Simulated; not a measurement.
# Mg_i (void) in LiF (Fm-3m), charge +1, part 2 of 2

One charge state (+1) of a interstitial in LiF (Fm-3m), run in a cell of 54 host atoms with 1 Mg put in.

Plane-wave PAW DFT, PBEsol; relaxation and single points of a defect supercell at fixed charge in a uniform background.

So far: The starting structure; Relaxing the atoms, PBEsol.

### Step 2. Relaxing the atoms, PBEsol (continued)

Level of this step: plane-wave PAW DFT, PBEsol; relaxation of all atoms of a defect supercell at fixed charge in a uniform background; PAW set soft_1.

Step by step (22 of 32):

```
step  energy less that of the first step (eV)  largest force component (eV/Å)
   1                                   0.0000                          4.4614
   2                                  -2.7137                          3.5601
   4                                  -7.8037                          0.7472
   5                                  -8.3380                          0.4818
   7                                  -8.6572                          0.2323
   8                                  -8.7422                          0.2367
  10                                  -8.8421                          0.3366
  11                                  -8.9001                          0.1779
  13                                  -8.9790                          0.2430
  14                                  -9.0168                          0.0901
  16                                  -9.0310                          0.0495
  17                                  -9.0428                          0.1349
  19                                  -9.0531                          0.0815
  20                                  -9.0006                          0.4690
  22                                  -9.0700                          0.0666
  23                                  -9.0722                          0.0696
  25                                  -9.0764                          0.1267
  26                                  -9.0796                          0.0295
  28                                  -9.0822                          0.0300
  29                                  -9.0831                          0.0357
  31                                  -9.0844                          0.0240
  32                                  -9.0845                          0.0104
```

Relaxation steps 13, 20, 27, 30 were tried and not accepted.

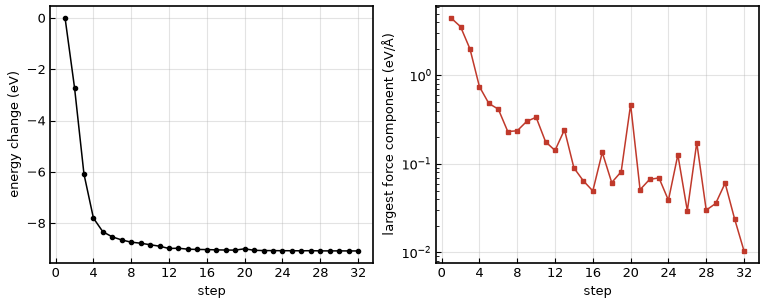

Energy and largest force along the relaxation.

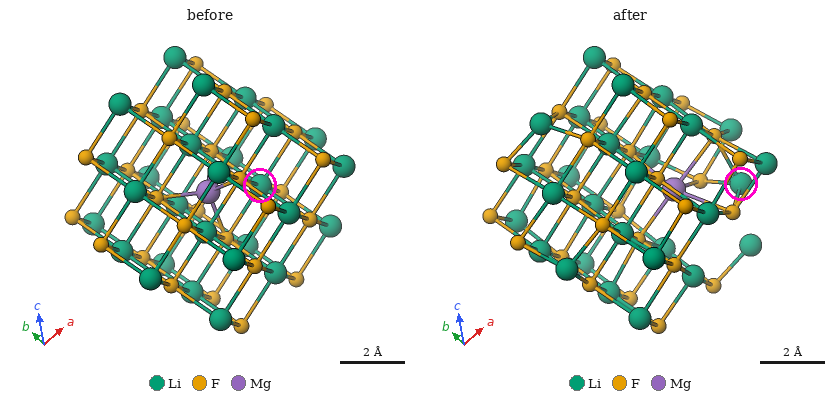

Before and after: the atoms that start within 5 Å of the centre. Li35, which moves most, is ringed if it is among them.

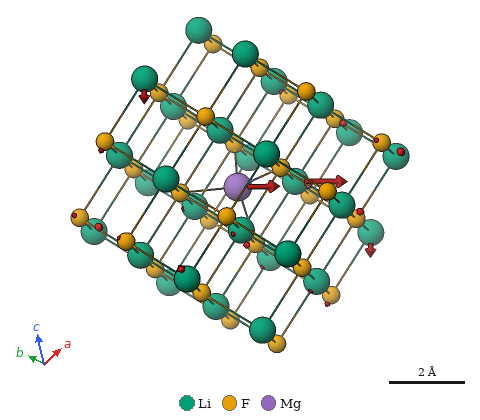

Displacements in the relaxation from the typed sites near the centre, scaled, the mean shift taken out; the longest in the cell stands for 2.03 Å.

The atoms that moved most (Å, from the sites as typed, ahead of the random displacement, the mean shift of all atoms taken out):

```
atom      dx      dy      dz  length
Li35  -1.242   1.013   1.249   2.032
Mg55  -0.920   0.788   0.924   1.523
Li51  -0.267  -0.526   0.263   0.646
Li53   0.332   0.150   0.136   0.389
Li47  -0.135   0.146  -0.327   0.382
 F34   0.239   0.270   0.038   0.362
 F28  -0.039   0.261  -0.229   0.349
 F16   0.163  -0.167  -0.166   0.287
```

The largest force component ends at 0.0104 eV/Å, within the tolerance of 0.02 eV/Å. The energy fell by 9.08 eV, counted from the randomly displaced start.

Neighbours of Mg55 at the end:

```
atom  distance (Å)
 F16         1.960
 F18         1.970
 F12         1.970
 F30         2.120
 F34         2.179
 F28         2.181
Li35         2.240
 Li5         2.759
Li17         2.761
Li13         2.808
```

### Step 3. Single point on the relaxed structure

The relaxed structure is kept and the sampling changed to a 2×2×2 shifted mesh. This run also reports how far each state near the gap is spread, and the spin density at the nuclei.

The sampling is now a 2×2×2 shifted mesh.

qp1_M1.point/input.yaml reads:

```yaml
crystal:
  checkpoint: "../qp1_M1.relax.run"
  host: checkpoint
total_charge: 1
basis:
  ecutwfc: 420
  xc_grid: 2
hamiltonian:
  xc: pbesol
  pseudopotentials: { kind: paw, paw: { folder: soft_1 }, xc_functional: pbe }
kpoints:
  mp_grid: { grid: [2, 2, 2], shift: [0.5, 0.5, 0.5] }
magnetization:
  spin_polarized: true
  initial_magnetization: 1
  spin_locking: { lock_magnetization: hard }
scf:
  occupations: { method: fermi_dirac, width: 0.01 }
  max_iter: 60
output:
  forces: true
  eigenvalues: true
  charged_corrections:
    epsilon: 2.09
    static_epsilon: 9.46
    defect_position: [0.083333, 0.75, 0.75]
  eigenstates: { localisation: true }
  populations: true
  efg: {}
checkpoint:
  read: "../qp1_M1.relax.run"
  write: "../qp1_M1.point.run"
  compress: false
  write_wavefunctions: false
  write_every: 100000
```

Command:

```console
$ dft run input.yaml --threads 4 --pin off --max-ram 7536MiB --backend cpu --events-out ev --progress --plain --runs-dir out
```

Numbers of over 12 decimals in the logs are rounded to 6 here.

The log of the run:

```text
[...]
crystal.checkpoint: the structure is that of <dir>, a `relax` run, at its step 32: its result, under pbesol at a charge of 1 e; 55 atoms read, 0 with a starting moment; crystal.structure_sha256 for this input is
[...]
Crystal: 55 atoms, lattice volume = 434.138 Å³
Basis set: ecut = 420 eV, 8441 PW (Γ), exchange–correlation on 120×120×120 points (8 copies of the dense FFT grid, shifted against one another)
Bands: 195, of which v1, the nominal top of the filled ones, is band 140 counted from 1 (139 counted from 0)
Symmetry: 1 space group operations
[...]
k-points: 4 of 8 (time reversal used)
[...]
Stability of the state it starts from, as read at its close in the collinear treatment: not read negative (Ritz values of 1 − χ₀K, real part plus size of imaginary part, from 1.1 to 1.2, by its mixing steps under no symmetry); [...]
Starting moments: Σ|m| = 1 μB on 55 of 55 sites; this step starts from the density that it was given
[...]
iter 1 solved again at ethr=1.72e-6 eV; its pass at ethr=3.10e-3 eV (dr2=4.79e-3 eV) is discarded
[...]
SCF iter   8: F=-29090.449323 eV  HF=-29090.449323 eV  |F-HF|=7.68e-10  |Δ(HF+E_count)|=   1.29e-8  Δρ=4.10e-7 (↑4.10e-7 ↓4.09e-7)  dr2=1.97e-9  dr2_m=8.93e-11  M=1.000 μB ∫|m|=1.020 μB  ethr=6.94e-12  ⟨swp⟩=3.6  Hψ=3523  notcnv=0
SCF 1 converged in 8 iterations: F = -29090.449323 eV  dr2 = 1.97e-9
[...]
SCF converged after 8 iterations
[...]
Magnetization: 1.0000 μB (140.0000 up, 139.0000 down)
Absolute magnetization: 1.0206 μB (∫|ρ↑−ρ↓|, with the PAW one-centre terms)
[...]
Per-site moments (μB) at R_I (Å): [(0.000383768, 0.813450), (0.000193848, 0.795391), (0.000976153, 0.792318), [... 52 left out ...]
Free energy (F): -29090.449323 eV
[...]
Internal energy: -29090.449323 eV  (E = F + TS)
E sigma→0 (E₀):  -29090.449323 eV
Fermi energy:    9.499092 (↑ 9.989154, ↓ 5.656913) eV
[...]
--- Forces (eV/Å), atoms counted from 1 ---
  atom   1  Li    -0.00613682     0.00067469    -0.00645979
  atom   2  F      0.00708405    -0.00981494     0.00790281
  [... 2 atoms left out ...]
  atom   5  Li    -0.01512512     0.00342174     0.00256138
  [... 2 atoms left out ...]
  atom   8  F     -0.00379434    -0.00536421     0.00040429
  [... 3 atoms left out ...]
  atom  12  F      0.00554147     0.00921419    -0.02334923
  atom  13  Li     0.00278177     0.00006892    -0.00113930
  [... 2 atoms left out ...]
  atom  16  F      0.04326583    -0.05242994    -0.03793867
  atom  17  Li    -0.00162579     0.00292305     0.01020957
  atom  18  F      0.01826567     0.00555705    -0.00577691
  [... 11 atoms left out ...]
  atom  30  F      0.01819161     0.03669670    -0.01946807
  [... 23 atoms left out ...]
  atom  54  F     -0.00220785    -0.00269959     0.00840622
  atom  55  Mg    -0.05869994    -0.02107519     0.06387774
  max |Σ_I F_I| component: 5.66e-6 eV/Å
--- PAW observables at the nuclei: V_zz in 10²¹ V/m², potentials from the cell's mean, atoms counted from 1 ---
  [... 8 lines on atoms farther from the defect left out ...]
  atom   5  Li V_zz =    +0.076415   η = 0.5288   by run symmetry: allowed
            electrostatic potential = -167.123382 V   contact ρ = 93.038708 e/Å³   contact ρ_s (e/Å³): all electrons +0.019321, valence +0.019177
  [... 4 lines on atoms farther from the defect left out ...]
  atom   8  F  V_zz =    -0.242768   η = 0.5254   by run symmetry: allowed
[...]
atom  12  F  V_zz =    +1.638176   η = 0.2309   by run symmetry: allowed
[...]
atom  13  Li V_zz =    +0.078337   η = 0.2647   by run symmetry: allowed
[...]
atom  16  F  V_zz =    +1.797855   η = 0.9303   by run symmetry: allowed
[...]
atom  17  Li V_zz =    +0.075961   η = 0.5265   by run symmetry: allowed
[...]
atom  18  F  V_zz =    +1.643198   η = 0.2411   by run symmetry: allowed
[...]
atom  30  F  V_zz =    -1.574340   η = 0.5195   by run symmetry: allowed
[...]
atom  54  F  V_zz =    -0.823253   η = 0.1586   by run symmetry: allowed
[...]
atom  55  Mg V_zz =    -0.835053   η = 0.0943   by run symmetry: allowed
[...]
--- Charged-cell corrections in eV (Makov–Payne, q = +1.000 e, ε = 2.090 of the electrons, 9.460 with the ions) ---
[...]
E_corr1          = +1.314032  (monopole, q²α_M/2εL)
  F Makov-Payne    = n/a  (the rows are of the electrons' constant alone; dft place-levels tells what screens the charge)
[...]
--- Band table (eV; the first three rows and the last of 8) ---
[...]
[... further k-points left out ...]
--- Löwdin populations: 55 sites ---
  site symbol       q [e]    m [muB]
     0     Li      2.2154     0.0004
     1      F      7.7206     0.0016
  [... 2 atoms left out ...]
     4     Li      2.2264     0.0052
  [... 2 atoms left out ...]
     7      F      7.7168     0.0006
  [... 3 atoms left out ...]
    11      F      7.7231     0.0091
    12     Li      2.2250     0.0033
  [... 2 atoms left out ...]
    15      F      7.7233     0.0236
    16     Li      2.2264     0.0051
    17      F      7.7231     0.0091
  [... 11 atoms left out ...]
    29      F      7.7162     0.0101
  [... 23 atoms left out ...]
    53      F      7.7134     0.0017
    54     Mg      8.5031     0.1768
  spilling = 0.006384 (of n_electrons = 279.000000)
```

The job ended after 49 s (4 threads of Arm Neoverse V2, shared host; peak memory 2 GiB).

Reading the cycles: dr2 is the Hartree energy of the density residual (eV), the measure of convergence; HF is the Harris–Foulkes estimate of the energy, which meets the free energy F at convergence.

Under PBEsol at a 2×2×2 shifted mesh the largest force component on this structure is 0.07 eV/Å.

States next to the filling edge at the first k-point, on the run's own zero (eigenstates.tsv). The participation number counts the atoms that a state is spread over, of 55; bands count from 0.

```
spin  band  energy (eV)  occupation  participation  largest share on  share
down   133        1.202        1.00           18.5               F40   0.10
down   134        1.225        1.00           15.6               F54   0.18
down   135        1.257        1.00           18.7               F54   0.11
down   136        1.280        1.00           15.0               F36   0.15
down   137        1.343        1.00           17.7               F22   0.11
down   138        1.406        1.00            9.2               F32   0.22
down   139        9.906        0.00           20.7              Mg55   0.13
down   140       11.208        0.00           43.1              Li51   0.05
down   141       11.631        0.00           34.8              Li51   0.08
down   142       11.781        0.00           40.4              Li51   0.05
down   143       11.969        0.00           44.6               F30   0.05
  up   134        1.210        1.00           17.8               F54   0.15
  up   135        1.237        1.00           16.6               F54   0.16
  up   136        1.258        1.00           18.8               F10   0.11
  up   137        1.330        1.00           16.5               F22   0.12
  up   138        1.370        1.00           11.6               F32   0.18
  up   139        8.962        1.00           12.2              Mg55   0.15
  up   140       10.886        0.00           43.5               F30   0.05
  up   141       11.368        0.00           27.0              Li51   0.10
  up   142       11.551        0.00           33.5              Li51   0.07
  up   143       11.883        0.00           43.0               F30   0.06
  up   144       12.090        0.00           46.2               F26   0.05
```

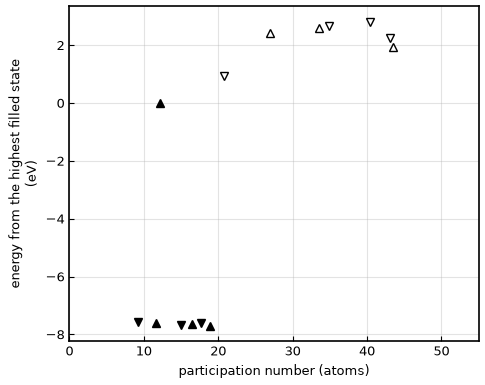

States next to the filling edge at the first k-point: energy against spread. Filled marks are occupied, open marks empty; triangles up and down are the spins.

Under PBEsol at the first k-point of a 2×2×2 shifted mesh, the highest filled state is spin up, spread over 12 of 55 atoms, and the lowest empty one, 0.94 eV above it, is spin down, spread over 21 of 55 atoms.

Valence electrons by atom (Löwdin), nearest atoms first, with the excess over far atoms of the same element, which can also hold differences between inequivalent host sites (the log counts sites from 0):

```
atom  distance from the centre (Å)  electrons  excess
Mg55                          1.53      8.503       -
 F16                          1.67      7.723   0.003
 F18                          1.69      7.723   0.003
 F12                          1.69      7.723   0.003
Li13                          1.78      2.225  -0.008
 F54                          1.83      7.713  -0.007
 Li5                          1.83      2.226  -0.007
Li17                          1.83      2.226  -0.007
```

The largest moments in the atoms' spheres: F34 0.04, F28 0.04, Mg55 0.04, F16 0.03, Li51 0.02, F32 0.02 μB.

Isotropic hyperfine couplings from the contact spin densities (Fermi contact term with core polarisation, no dipolar part), the largest:

```
atom  isotope  distance from the centre (Å)  contact spin density (e/Å³)  A (MHz)
 F28      19F                          3.39                         2.34   1461.8
 F34      19F                          3.39                         2.34   1460.5
 F16      19F                          1.67                         1.57    978.7
 F32      19F                          4.38                        0.912    568.3
 F18      19F                          1.69                        0.314    195.6
 F12      19F                          1.69                        0.311    193.8
 F30      19F                          3.25                        0.252    157.0
Mg55     25Mg                          1.53                         3.51   -142.6
Li51      7Li                          3.90                        0.353     90.8
 F50      19F                          3.33                        0.135     84.0
```

From the caveats of place-levels on the PBEsol run of this state at a 2×2×2 shifted mesh, each cut to its opening words:

- charge +1 (1 μB): it parts from the run at its places by a charge that spreads by about 1.6 Å along one vector (1.2 Å or more is wide), by its potential at epsilon 2.09, taken [...]
- charge +1 (1 μB): its alignment with the host at atomic sites is doubtful: a part of the defect, Li at [0.6253, 0.5831, 0.5424], stands 3.77 Å off the defect's place or the [...]

### Step 4. What came out

| Item | Value |
| --- | --- |
| charge | +1 |
| total moment | 1.00 μB, locked in the input |
| energy gained in the first finished relaxation of this state as set up | 9.08 eV, from the start as set up |
| largest displacement from the places given at the start | 2.03 Å |
| neighbours of Mg55 | F 1.96, F 1.97, F 1.97, F 2.12, F 2.18, F 2.18, Li 2.24 Å |
| highest filled state at the first k-point | spin up, spread over 12 of 55 atoms |
| lowest empty state at the first k-point | 0.94 eV above it, spin down, spread over 21 of 55 atoms |

What this shows: At charge +1 the cell relaxes by 9.08 eV from its start (a figure that depends in part on that start) in its first finished relaxation; after the last one (PBEsol) atoms stand up to 2.03 Å from the places given at the start; at the first k-point the highest filled state is spread over 12 of 55 atoms and the lowest empty one lies 0.94 eV above it. place-levels (PBEsol) holds charge +1 at 1 μB, and puts (+2/+1) at 5.80 eV and (+1/0) at 7.48 eV above the valence top, with a gap of 9.06 eV. The energy fell by 9.085 eV from the randomly displaced start; against the sites as typed, Li35 ends farthest off, by 2.03 Å, once the mean shift is taken out. Mg55 ends 1.53 Å from where it was put, so the defect's name tells the start alone. Against a neutral run at the same places, place-levels reads the difference in charge as wide (1.55 Å where it is widest against the cell, wide from 1.20 Å); the carrier so read can be that of either run. Under PBEsol the spin or a carrier reads as spread out; as far as it is, those hyperfine couplings shrink as the cell grows and aren't those of a centre alone. What this leaves open: the images are only 8.5 Å apart; PBEsol makes the gap too small and tends to spread out bound carriers.

[Logs are printed without paths, hosts, clocks, repeated set-up lines and the standing remarks that a program may print on its own settings, such as how far it seeks lower states.]

[Hosts, paths, dates, database ids (printed as entryN), source tags and the programs' standing remarks are cut or masked in the printed files.]

[A defect's name tells the site on which it was built; relaxed atoms can leave that site.]

[For some hosts the program warned that the k-mesh of the response run may be too coarse for force constants and the static dielectric constant; such warnings are not shown here.]
